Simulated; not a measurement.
# Phonon calculation, with input and output: SnTe

System: SnTe (Fm-3m, 2 atoms in the cell).
Method: DFT, PBEsol, PAW with the program's default frozen-core files, scalar-relativistic; harmonic phonons by finite displacements, no spin polarisation.

The structure derives from an entry of the Crystallography Open Database. It belongs to a series of runs on one base structure; here: zone-centre phonons by PAW under -2 GPa.

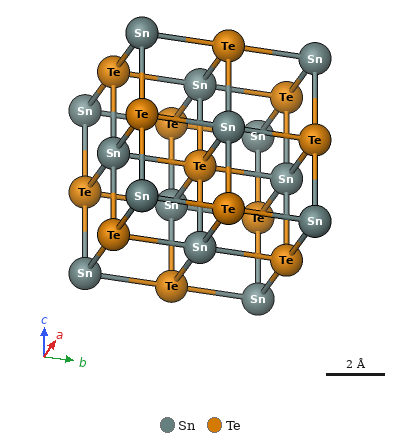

Fig. 1: The structure as given in the input (ball-and-stick view of the cell 4 times as large as that of the calculation, set on its symmetry axes, seen at an oblique angle).

## Input
```yaml
crystal:
  lattice:
    - [3.19310234915, 3.19310234915, 0.0]
    - [-3.19310234915, 3.19310234915, 0.0]
    - [0.0, 3.19310234915, 3.19310234915]
  atoms:
    - { symbol: Sn, position: [0.0, 0.0, 0.0] }
    - { symbol: Te, position: [0.5, 0.5, 0.0] }
kpoints:
  mp_grid: { grid: [10, 10, 10] }
scf:
  occupations: { method: fixed }
hamiltonian:
  xc: pbesol
  pseudopotentials: { kind: paw }
phonons:
  supercell: [1, 1, 1]
```

Run as:
```bash
dft run input.yaml --threads 1 --pin off --max-ram 3072MiB --backend cpu --events-out ev --progress --plain --runs-dir out
```

## Log
```
Engine: dft, x86_64-unknown-linux-gnu
Pseudopotentials: kind: paw
Pseudopotential: Sn, paw, valence charge 14, recommended cutoff 420 eV (normal), Sn.paw
Pseudopotential: Te, paw, valence charge 16, recommended cutoff 420 eV (normal), Te.paw
Functional definition: PBEsol
  exchange = pbesol_x
  correlation = pbesol_c
Crystal: 2 atoms, lattice volume = 65.113 Å³
Basis set: ecut = 420 eV, 1243 PW (Γ), exchange–correlation on 64×64×64 points (8 copies of the dense FFT grid, shifted against one another)
Bands: 19, of which v1, the nominal top of the filled ones, is band 15 counted from 1 (14 counted from 0)
Symmetry: 48 space group operations
k-points: 47 of 1000
Non-local potential: Sn, projectors of the file, l = 0: 2, l = 1: 2, l = 2: 2, l = 3: 2
Non-local potential: Te, projectors of the file, l = 0: 2, l = 1: 2, l = 2: 2, l = 3: 2
PAW form: soft (Blöchl's): semilocal exchange-correlation on the pseudo side does not see the compensation charge
PAW frozen core: Sn, regenerated for the run's functional, and the local potential with it (the file was generated under x = pbe(κ = 0.804, μ = 0.2195149727645171), c = pbe(β = 0.06672455060314922))
PAW frozen core: Te, regenerated for the run's functional, and the local potential with it (the file was generated under x = pbe(κ = 0.804, μ = 0.2195149727645171), c = pbe(β = 0.06672455060314922))
PAW one-centre angular grid: Sn, 590 points (default); XC on 64 Gauss nodes
PAW one-centre angular grid: Te, 590 points (default); XC on 64 Gauss nodes
Initial density: superposition of atomic densities (neutral atoms: chi_scale 0, normalization atom), corrected by the library's trained network
Initial wavefunctions: pseudopotential atomic-orbital guess
Functional: x = pbesol(κ = 0.804, μ = 0.12345679012345678), c = pbesol(β = 0.046)
SCF iter   1: F=—  HF=-12851.833253 eV  |F-HF|=—  |Δ(HF+E_count)|=         —  Δρ=2.16e-3  dr2=2.88e-3  ethr=1.77e-3  ⟨swp⟩=5.0  Hψ=3770  notcnv=0  defer=78
preconditioner: auto → none  [insulator: Δε(μ)=0.037 eV  Ē_g=8.449 eV  n_scr=14 (ndim 8)  ℏωp=14.6 eV  f_vac=0.013  ε∞_Penn≈4.0]
SCF iter   2: F=—  HF=-12851.830029 eV  |F-HF|=—  |Δ(HF+E_count)|=   3.22e-3  Δρ=8.21e-4  dr2=2.90e-4  ethr=9.59e-6  ⟨swp⟩=2.9  Hψ=1901  notcnv=0  defer=87
SCF iter   3: F=—  HF=-12851.830021 eV  |F-HF|=—  |Δ(HF+E_count)|=   7.22e-6  Δρ=2.55e-4  dr2=6.59e-5  ethr=9.66e-7  ⟨swp⟩=2.2  Hψ=1508  notcnv=0  defer=85
SCF iter   4: F=—  HF=-12851.830012 eV  |F-HF|=—  |Δ(HF+E_count)|=   9.40e-6  Δρ=1.16e-4  dr2=6.27e-6  ethr=2.20e-7  ⟨swp⟩=2.8  Hψ=1343  notcnv=0  defer=53
SCF iter   5: F=—  HF=-12851.830011 eV  |F-HF|=—  |Δ(HF+E_count)|=   1.36e-6  Δρ=3.31e-5  dr2=6.68e-7  ethr=2.09e-8  ⟨swp⟩=2.0  Hψ=1594  notcnv=0  defer=4
SCF iter   6: F=—  HF=-12851.830013 eV  |F-HF|=—  |Δ(HF+E_count)|=   2.59e-6  Δρ=6.65e-6  dr2=2.90e-8  ethr=2.23e-9  ⟨swp⟩=2.0  Hψ=1598  notcnv=0
SCF iter   7: F=—  HF=-12851.830013 eV  |F-HF|=—  |Δ(HF+E_count)|=   2.01e-8  Δρ=1.17e-6  dr2=7.36e-10  ethr=9.67e-11  ⟨swp⟩=2.0  Hψ=1598  notcnv=0
SCF iter   8: F=-12851.830013 eV  HF=-12851.830013 eV  |F-HF|=5.82e-11  |Δ(HF+E_count)|=  5.82e-10  Δρ=2.55e-7  dr2=3.39e-11  ethr=1.00e-12  ⟨swp⟩=6.7  Hψ=4605  notcnv=0
SCF 1 converged in 8 iterations: F = -12851.830013 eV  dr2 = 3.39e-11
  greatest PAW one-centre occupation: 0.998 electrons in one spin orbital (limit 2), on the Te atom at site 1 (counted from 0), in its partial waves of l = 2
Symmetry: 8 space group operations
k-points: 102 of 1000 (time reversal used)
Initial density: handed on by an earlier stage of this run
Initial wavefunctions: those handed on with the density
iter 1 solved again at ethr=7.50e-9 eV; its pass at ethr=3.10e-3 eV (dr2=2.25e-6 eV) is discarded
SCF iter   1: F=—  HF=-12851.830016 eV  |F-HF|=—  |Δ(HF+E_count)|=         —  Δρ=4.92e-5  dr2=1.67e-6  ethr=7.50e-9  ⟨swp⟩=4.0  Hψ=10496  notcnv=0  defer=189
preconditioner: auto → none  [insulator: Δε(μ)=0.027 eV  Ē_g=8.456 eV  n_scr=14 (ndim 8)  ℏωp=14.6 eV  f_vac=0.009  ε∞_Penn≈4.0]
SCF iter   2: F=—  HF=-12851.830016 eV  |F-HF|=—  |Δ(HF+E_count)|=   1.69e-7  Δρ=2.36e-5  dr2=2.46e-7  ethr=5.56e-9  ⟨swp⟩=2.1  Hψ=3433  notcnv=0  defer=189
SCF iter   3: F=—  HF=-12851.830016 eV  |F-HF|=—  |Δ(HF+E_count)|=   1.38e-8  Δρ=7.78e-6  dr2=3.52e-8  ethr=8.21e-10  ⟨swp⟩=2.3  Hψ=2740  notcnv=0  defer=189
SCF iter   4: F=—  HF=-12851.830016 eV  |F-HF|=—  |Δ(HF+E_count)|=   2.07e-9  Δρ=1.34e-6  dr2=1.11e-9  ethr=1.17e-10  ⟨swp⟩=2.0  Hψ=3407  notcnv=0  defer=189
SCF iter   5: F=—  HF=-12851.830016 eV  |F-HF|=—  |Δ(HF+E_count)|=  5.46e-12  Δρ=4.53e-7  dr2=6.03e-11  ethr=3.72e-12  ⟨swp⟩=2.0  Hψ=2928  notcnv=0  defer=189
SCF iter   6: F=-12851.830016 eV  HF=-12851.830016 eV  |F-HF|=0.00e0  |Δ(HF+E_count)|=  1.27e-11  Δρ=6.87e-8  dr2=2.35e-12  ethr=1.00e-12  ⟨swp⟩=6.6  Hψ=8476  notcnv=0
SCF 2 converged in 6 iterations: F = -12851.830016 eV  dr2 = 2.35e-12
iter 1 solved again at ethr=8.12e-9 eV; its pass at ethr=3.10e-3 eV (dr2=2.44e-6 eV) is discarded
SCF iter   1: F=—  HF=-12851.830016 eV  |F-HF|=—  |Δ(HF+E_count)|=         —  Δρ=6.20e-5  dr2=2.47e-6  ethr=8.12e-9  ⟨swp⟩=4.0  Hψ=11331  notcnv=0  defer=187
SCF iter   2: F=—  HF=-12851.830016 eV  |F-HF|=—  |Δ(HF+E_count)|=   2.56e-9  Δρ=2.95e-5  dr2=4.47e-7  ethr=8.12e-9  ⟨swp⟩=1.3  Hψ=1967  notcnv=0  defer=187
SCF iter   3: F=—  HF=-12851.830016 eV  |F-HF|=—  |Δ(HF+E_count)|=   2.15e-8  Δρ=6.08e-6  dr2=2.17e-8  ethr=1.49e-9  ⟨swp⟩=2.7  Hψ=3438  notcnv=0  defer=187
SCF iter   4: F=—  HF=-12851.830016 eV  |F-HF|=—  |Δ(HF+E_count)|=   6.07e-9  Δρ=1.86e-6  dr2=1.87e-9  ethr=7.23e-11  ⟨swp⟩=2.0  Hψ=3468  notcnv=0  defer=187
SCF iter   5: F=—  HF=-12851.830016 eV  |F-HF|=—  |Δ(HF+E_count)|=  1.60e-10  Δρ=3.74e-7  dr2=6.56e-11  ethr=6.23e-12  ⟨swp⟩=2.5  Hψ=3156  notcnv=0  defer=187
SCF iter   6: F=—  HF=-12851.830016 eV  |F-HF|=—  |Δ(HF+E_count)|=  3.64e-12  Δρ=9.03e-8  dr2=7.34e-12  ethr=1.00e-12  ⟨swp⟩=6.8  Hψ=8642  notcnv=0
SCF iter   7: F=-12851.830016 eV  HF=-12851.830016 eV  |F-HF|=1.82e-12  |Δ(HF+E_count)|=  1.82e-12  Δρ=2.20e-8  dr2=4.79e-13  ethr=1.00e-12  ⟨swp⟩=6.0  Hψ=8170  notcnv=0
SCF 3 converged in 7 iterations: F = -12851.830016 eV  dr2 = 4.79e-13
the harmonic batch is solved at displacements of 0.00125 Å and a dr2 threshold of 1.6e-11 eV too, to whose constants those of 0.0025 Å and 6.3e-11 eV are held (scf.occupations.method, Limitations)
SCF iter   1: F=—  HF=-12851.833253 eV  |F-HF|=—  |Δ(HF+E_count)|=         —  Δρ=2.16e-3  dr2=2.88e-3  ethr=1.77e-3  ⟨swp⟩=5.0  Hψ=3770  notcnv=0  defer=78
SCF iter   2: F=—  HF=-12851.830029 eV  |F-HF|=—  |Δ(HF+E_count)|=   3.22e-3  Δρ=8.21e-4  dr2=2.90e-4  ethr=9.59e-6  ⟨swp⟩=2.9  Hψ=1901  notcnv=0  defer=87
SCF iter   3: F=—  HF=-12851.830021 eV  |F-HF|=—  |Δ(HF+E_count)|=   7.22e-6  Δρ=2.55e-4  dr2=6.59e-5  ethr=9.66e-7  ⟨swp⟩=2.2  Hψ=1508  notcnv=0  defer=85
SCF iter   4: F=—  HF=-12851.830012 eV  |F-HF|=—  |Δ(HF+E_count)|=   9.40e-6  Δρ=1.16e-4  dr2=6.27e-6  ethr=2.20e-7  ⟨swp⟩=2.8  Hψ=1343  notcnv=0  defer=53
SCF iter   5: F=—  HF=-12851.830011 eV  |F-HF|=—  |Δ(HF+E_count)|=   1.36e-6  Δρ=3.31e-5  dr2=6.68e-7  ethr=2.09e-8  ⟨swp⟩=2.0  Hψ=1594  notcnv=0  defer=4
SCF iter   6: F=—  HF=-12851.830013 eV  |F-HF|=—  |Δ(HF+E_count)|=   2.59e-6  Δρ=6.65e-6  dr2=2.90e-8  ethr=2.23e-9  ⟨swp⟩=2.0  Hψ=1598  notcnv=0
SCF iter   7: F=—  HF=-12851.830013 eV  |F-HF|=—  |Δ(HF+E_count)|=   2.01e-8  Δρ=1.17e-6  dr2=7.36e-10  ethr=9.67e-11  ⟨swp⟩=2.0  Hψ=1598  notcnv=0
SCF iter   8: F=—  HF=-12851.830013 eV  |F-HF|=—  |Δ(HF+E_count)|=  5.93e-10  Δρ=2.52e-7  dr2=3.29e-11  ethr=2.45e-12  ⟨swp⟩=2.0  Hψ=1598  notcnv=0
SCF iter   9: F=-12851.830013 eV  HF=-12851.830013 eV  |F-HF|=5.46e-12  |Δ(HF+E_count)|=  3.46e-11  Δρ=3.28e-8  dr2=7.85e-13  ethr=1.00e-12  ⟨swp⟩=7.7  Hψ=5199  notcnv=0
SCF 4 converged in 9 iterations: F = -12851.830013 eV  dr2 = 7.85e-13
Initial wavefunctions: pseudopotential atomic-orbital guess (no wavefunctions were taken with the density)
iter 1 solved again at ethr=1.75e-7 eV; its pass at ethr=3.10e-3 eV (dr2=5.24e-5 eV) is discarded
SCF iter   1: F=—  HF=-12851.830013 eV  |F-HF|=—  |Δ(HF+E_count)|=         —  Δρ=2.46e-5  dr2=4.19e-7  ethr=1.75e-7  ⟨swp⟩=3.0  Hψ=13570  notcnv=0  defer=185
preconditioner: auto → none  [insulator: Δε(μ)=0.026 eV  Ē_g=8.456 eV  n_scr=14 (ndim 8)  ℏωp=14.6 eV  f_vac=0.009  ε∞_Penn≈4.0]
SCF iter   2: F=—  HF=-12851.830014 eV  |F-HF|=—  |Δ(HF+E_count)|=   1.27e-6  Δρ=1.18e-5  dr2=6.17e-8  ethr=1.40e-9  ⟨swp⟩=2.0  Hψ=3423  notcnv=0  defer=164
SCF iter   3: F=—  HF=-12851.830014 eV  |F-HF|=—  |Δ(HF+E_count)|=   3.35e-9  Δρ=3.94e-6  dr2=9.25e-9  ethr=2.06e-10  ⟨swp⟩=2.7  Hψ=3302  notcnv=0  defer=164
SCF iter   4: F=—  HF=-12851.830014 eV  |F-HF|=—  |Δ(HF+E_count)|=  6.08e-10  Δρ=6.91e-7  dr2=3.19e-10  ethr=3.08e-11  ⟨swp⟩=2.0  Hψ=3408  notcnv=0  defer=164
SCF iter   5: F=—  HF=-12851.830014 eV  |F-HF|=—  |Δ(HF+E_count)|=  2.18e-11  Δρ=2.33e-7  dr2=1.59e-11  ethr=1.06e-12  ⟨swp⟩=2.0  Hψ=2936  notcnv=0  defer=164
SCF iter   6: F=-12851.830014 eV  HF=-12851.830014 eV  |F-HF|=3.64e-12  |Δ(HF+E_count)|=  5.46e-12  Δρ=3.30e-8  dr2=5.04e-13  ethr=1.00e-12  ⟨swp⟩=6.0  Hψ=8280  notcnv=0
SCF 5 converged in 6 iterations: F = -12851.830014 eV  dr2 = 5.04e-13
iter 1 solved again at ethr=1.75e-7 eV; its pass at ethr=3.10e-3 eV (dr2=5.26e-5 eV) is discarded
SCF iter   1: F=—  HF=-12851.830015 eV  |F-HF|=—  |Δ(HF+E_count)|=         —  Δρ=3.10e-5  dr2=6.21e-7  ethr=1.75e-7  ⟨swp⟩=3.0  Hψ=13570  notcnv=0  defer=185
SCF iter   2: F=—  HF=-12851.830014 eV  |F-HF|=—  |Δ(HF+E_count)|=   9.50e-7  Δρ=1.47e-5  dr2=1.09e-7  ethr=2.07e-9  ⟨swp⟩=2.0  Hψ=2357  notcnv=0  defer=164
SCF iter   3: F=—  HF=-12851.830014 eV  |F-HF|=—  |Δ(HF+E_count)|=   5.27e-9  Δρ=3.42e-6  dr2=8.92e-9  ethr=3.64e-10  ⟨swp⟩=2.6  Hψ=3358  notcnv=0  defer=164
SCF iter   4: F=—  HF=-12851.830014 eV  |F-HF|=—  |Δ(HF+E_count)|=   2.63e-9  Δρ=9.87e-7  dr2=3.80e-10  ethr=2.97e-11  ⟨swp⟩=2.0  Hψ=3468  notcnv=0  defer=164
SCF iter   5: F=—  HF=-12851.830014 eV  |F-HF|=—  |Δ(HF+E_count)|=    0.00e0  Δρ=1.58e-7  dr2=1.13e-11  ethr=1.27e-12  ⟨swp⟩=3.0  Hψ=3415  notcnv=0  defer=164
SCF iter   6: F=-12851.830014 eV  HF=-12851.830014 eV  |F-HF|=3.64e-12  |Δ(HF+E_count)|=  3.64e-12  Δρ=3.39e-8  dr2=7.00e-13  ethr=1.00e-12  ⟨swp⟩=6.2  Hψ=8400  notcnv=0
SCF 6 converged in 6 iterations: F = -12851.830014 eV  dr2 = 7.00e-13
the harmonic batch is taken at displacements of 0.00125 Å and a dr2 threshold of 1.6e-11 eV from here on, in place of 0.0025 Å and 6.3e-11 eV, a step that its levels, its solves or its constants may not bear out (scf.occupations.method, Limitations); of what is allowed (1 % of a squared frequency or a pattern's product, and what the solves leave) the two part by 1.20
the harmonic batch is solved at displacements of 0.000625 Å and a dr2 threshold of 3.9e-12 eV too, to whose constants those of 0.00125 Å and 1.6e-11 eV are held (scf.occupations.method, Limitations)
SCF iter   1: F=—  HF=-12851.833253 eV  |F-HF|=—  |Δ(HF+E_count)|=         —  Δρ=2.16e-3  dr2=2.88e-3  ethr=1.77e-3  ⟨swp⟩=5.0  Hψ=3770  notcnv=0  defer=78
SCF iter   2: F=—  HF=-12851.830029 eV  |F-HF|=—  |Δ(HF+E_count)|=   3.22e-3  Δρ=8.21e-4  dr2=2.90e-4  ethr=9.59e-6  ⟨swp⟩=2.9  Hψ=1901  notcnv=0  defer=87
SCF iter   3: F=—  HF=-12851.830021 eV  |F-HF|=—  |Δ(HF+E_count)|=   7.22e-6  Δρ=2.55e-4  dr2=6.59e-5  ethr=9.66e-7  ⟨swp⟩=2.2  Hψ=1508  notcnv=0  defer=85
SCF iter   4: F=—  HF=-12851.830012 eV  |F-HF|=—  |Δ(HF+E_count)|=   9.40e-6  Δρ=1.16e-4  dr2=6.27e-6  ethr=2.20e-7  ⟨swp⟩=2.8  Hψ=1343  notcnv=0  defer=53
SCF iter   5: F=—  HF=-12851.830011 eV  |F-HF|=—  |Δ(HF+E_count)|=   1.36e-6  Δρ=3.31e-5  dr2=6.68e-7  ethr=2.09e-8  ⟨swp⟩=2.0  Hψ=1594  notcnv=0  defer=4
SCF iter   6: F=—  HF=-12851.830013 eV  |F-HF|=—  |Δ(HF+E_count)|=   2.59e-6  Δρ=6.65e-6  dr2=2.90e-8  ethr=2.23e-9  ⟨swp⟩=2.0  Hψ=1598  notcnv=0
SCF iter   7: F=—  HF=-12851.830013 eV  |F-HF|=—  |Δ(HF+E_count)|=   2.01e-8  Δρ=1.17e-6  dr2=7.36e-10  ethr=9.67e-11  ⟨swp⟩=2.0  Hψ=1598  notcnv=0
SCF iter   8: F=—  HF=-12851.830013 eV  |F-HF|=—  |Δ(HF+E_count)|=  5.93e-10  Δρ=2.52e-7  dr2=3.29e-11  ethr=2.45e-12  ⟨swp⟩=2.0  Hψ=1598  notcnv=0
SCF iter   9: F=-12851.830013 eV  HF=-12851.830013 eV  |F-HF|=5.46e-12  |Δ(HF+E_count)|=  3.46e-11  Δρ=3.28e-8  dr2=7.85e-13  ethr=1.00e-12  ⟨swp⟩=7.7  Hψ=5199  notcnv=0
SCF 7 converged in 9 iterations: F = -12851.830013 eV  dr2 = 7.85e-13
iter 1 solved again at ethr=1.73e-7 eV; its pass at ethr=3.10e-3 eV (dr2=5.20e-5 eV) is discarded
SCF iter   1: F=—  HF=-12851.830013 eV  |F-HF|=—  |Δ(HF+E_count)|=         —  Δρ=1.23e-5  dr2=1.05e-7  ethr=1.73e-7  ⟨swp⟩=3.0  Hψ=13577  notcnv=0  defer=185
SCF iter   2: F=—  HF=-12851.830013 eV  |F-HF|=—  |Δ(HF+E_count)|=   5.81e-8  Δρ=5.92e-6  dr2=1.56e-8  ethr=3.50e-10  ⟨swp⟩=2.3  Hψ=3508  notcnv=0  defer=164
SCF iter   3: F=—  HF=-12851.830013 eV  |F-HF|=—  |Δ(HF+E_count)|=  7.99e-10  Δρ=1.99e-6  dr2=2.40e-9  ethr=5.18e-11  ⟨swp⟩=2.7  Hψ=3433  notcnv=0  defer=164
SCF iter   4: F=—  HF=-12851.830013 eV  |F-HF|=—  |Δ(HF+E_count)|=  1.56e-10  Δρ=3.62e-7  dr2=8.81e-11  ethr=7.99e-12  ⟨swp⟩=2.1  Hψ=3426  notcnv=0  defer=164
SCF iter   5: F=—  HF=-12851.830013 eV  |F-HF|=—  |Δ(HF+E_count)|=    0.00e0  Δρ=1.21e-7  dr2=4.55e-12  ethr=1.00e-12  ⟨swp⟩=1.7  Hψ=2585  notcnv=0  defer=164
SCF iter   6: F=-12851.830013 eV  HF=-12851.830013 eV  |F-HF|=1.82e-12  |Δ(HF+E_count)|=    0.00e0  Δρ=2.17e-8  dr2=3.67e-13  ethr=1.00e-12  ⟨swp⟩=6.0  Hψ=7727  notcnv=0
SCF 8 converged in 6 iterations: F = -12851.830013 eV  dr2 = 3.67e-13
iter 1 solved again at ethr=1.74e-7 eV; its pass at ethr=3.10e-3 eV (dr2=5.21e-5 eV) is discarded
SCF iter   1: F=—  HF=-12851.830013 eV  |F-HF|=—  |Δ(HF+E_count)|=         —  Δρ=1.55e-5  dr2=1.55e-7  ethr=1.74e-7  ⟨swp⟩=3.0  Hψ=13577  notcnv=0  defer=185
SCF iter   2: F=—  HF=-12851.830013 eV  |F-HF|=—  |Δ(HF+E_count)|=   3.34e-7  Δρ=7.32e-6  dr2=2.71e-8  ethr=5.18e-10  ⟨swp⟩=2.5  Hψ=3299  notcnv=0  defer=164
SCF iter   3: F=—  HF=-12851.830013 eV  |F-HF|=—  |Δ(HF+E_count)|=   1.31e-9  Δρ=1.79e-6  dr2=2.83e-9  ethr=9.03e-11  ⟨swp⟩=2.7  Hψ=3327  notcnv=0  defer=164
SCF iter   4: F=—  HF=-12851.830013 eV  |F-HF|=—  |Δ(HF+E_count)|=  8.60e-10  Δρ=5.01e-7  dr2=8.54e-11  ethr=9.45e-12  ⟨swp⟩=2.0  Hψ=3457  notcnv=0  defer=164
SCF iter   5: F=-12851.830013 eV  HF=-12851.830013 eV  |F-HF|=3.64e-12  |Δ(HF+E_count)|=  7.28e-12  Δρ=8.83e-8  dr2=3.43e-12  ethr=1.00e-12  ⟨swp⟩=5.8  Hψ=9007  notcnv=0
SCF 9 converged in 5 iterations: F = -12851.830013 eV  dr2 = 3.43e-12
the harmonic batch is taken at displacements of 0.000625 Å and a dr2 threshold of 3.9e-12 eV from here on, in place of 0.00125 Å and 1.6e-11 eV, a step that its levels, its solves or its constants may not bear out (scf.occupations.method, Limitations); of what is allowed (1 % of a squared frequency or a pattern's product, and what the solves leave) the two part by 0.28
SCF converged after 9 iterations
Free energy (F): -12851.830013 eV
Harris-Foulkes:  -12851.830013 eV  (|F-HF|=5.46e-12)
Internal energy: -12851.830013 eV  (E = F + TS)
E sigma→0 (E₀):  -12851.830013 eV
Fermi energy:    8.909682 eV
--- Per-component energies (eV) ---
  E_band       = -371.940309
  E_kinetic    = 365.704511
  E_local      = -2218.034329  (includes V_loc(G=0)·N_el)
  E_nonlocal   = -338.922691
  E_hartree    = 1375.131926
  E_xc         = -503.002408
  E_vxc        = -201.214120  (∫ρ·V_xc dr)
  E_paw        = -8646.587145  (= ΣΔE_a)
  E_vpaw       = -729.737253  (= ΣTr[D̂ρ^β])
  E_aug_tail   = -0.000215  (compensation charges beyond the density's cutoff)
  E_ewald      = -2886.779318
  E_core_change = 0.659655  (= ΣΔE_core)
  E_smearing   = -0.000000  (= −TS)
  E_closure    = 0.000000  (closes the sum)
  Σ components = -12851.830013   (vs F -12851.830013, Δ=0.00e0)
--- Forces (eV/Å), atoms counted from 1 ---
  atom   1  Sn     0.00000000    -0.00000000     0.00000000
  atom   2  Te    -0.00000000    -0.00000000    -0.00000000
  max |Σ_I F_I| component: 4.47e-30 eV/Å
--- Band table (eV; the first three rows and the last of 47) ---
  k-point 0: bands = ["-27.9657", "-27.9657", "-27.9619", "-27.9619", "-27.9619", "-12.8615", "-12.8615", "-12.8572", "-12.8572", "-12.8572", "-3.5998", "4.0644", "6.9107", "6.9107", "6.9107", "12.1819", "12.1819", "12.1819", "13.7423"]
  k-point 1: bands = ["-27.9657", "-27.9657", "-27.9620", "-27.9619", "-27.9619", "-12.8629", "-12.8612", "-12.8575", "-12.8564", "-12.8564", "-3.4939", "3.5928", "6.7193", "6.7193", "7.6320", "10.7926", "12.2199", "12.2199", "13.1708"]
  k-point 2: bands = ["-27.9658", "-27.9656", "-27.9621", "-27.9616", "-27.9616", "-12.8664", "-12.8602", "-12.8583", "-12.8542", "-12.8542", "-3.1924", "2.8674", "6.2794", "6.2794", "7.8598", "10.0188", "12.3508", "12.4676", "12.4676"]
  k-point 46: bands = ["-27.9658", "-27.9654", "-27.9616", "-27.9616", "-27.9610", "-12.8712", "-12.8624", "-12.8544", "-12.8541", "-12.8485", "-2.1083", "1.5473", "4.5105", "4.6066", "8.0939", "9.6935", "13.3039", "13.4593", "14.6405"]
--- Phonons: 2 displaced members + reference (amplitude 0.000625 Å, Σ member SCF iterations 11) ---
  symmetry images taken by strict's conditions (phonons.symmetry_images: auto; settled by no image being taken that strict refuses)
  ASR residual: 4.996e-4 → 0.000e0 eV/Å²; symmetrization residual: 2.451e-4 eV/Å²
  largest component of a force at the reference: 4.2e-30 eV/Å
  ASR residual per site (eV/Å²): 1.71e-4 5.00e-4
  Γ frequencies (cm⁻¹): -68.72 -68.72 -68.72 0.00 0.00 0.00
  density of states and harmonic sums: on the 17×17×19 q-mesh, interpolated from the force constants of a 1×1×1 supercell (no non-analytic term)
  largest difference from the sums on the solved wave vectors: F 0.00e0 eV, S 0.00e0 and C_V 0.00e0 eV/K
  zero-point energy: -0.000000 eV/cell   skipped modes (ω ≤ 0): 8748, of them read as no rigid motion or as one in doubt: 8745 (5.999e0 modes/cell left out, lowest -68.72 cm⁻¹)   left out of the sums: 1.00e0 of the cell's modes: C_V's classical limit lies that fraction below 3 k_B per atom; for a crystal, a wire or a layer, F and S can be off by more, and a phonons.interpolated_qmesh denser along its periods is the remedy for the sampling
```

## Results in brief

| quantity | value |
| --- | --- |
| outcome | converged |
| space group (tolerance 0.01 Å) | Fm-3m (225) |
| electrons treated | 30 |
| free energy | −12851.8300 eV |
| Fermi energy | 8.910 eV |
| gap on the k-point mesh | 0.03 eV |
| largest force (length of the vector) | under 0.001 eV/Å |
| hardware | 1 thread of Intel Xeon (Granite Rapids), 64 GiB of memory available, shared host |
| wall time | 36 s |
| peak memory | 0.51 GiB |
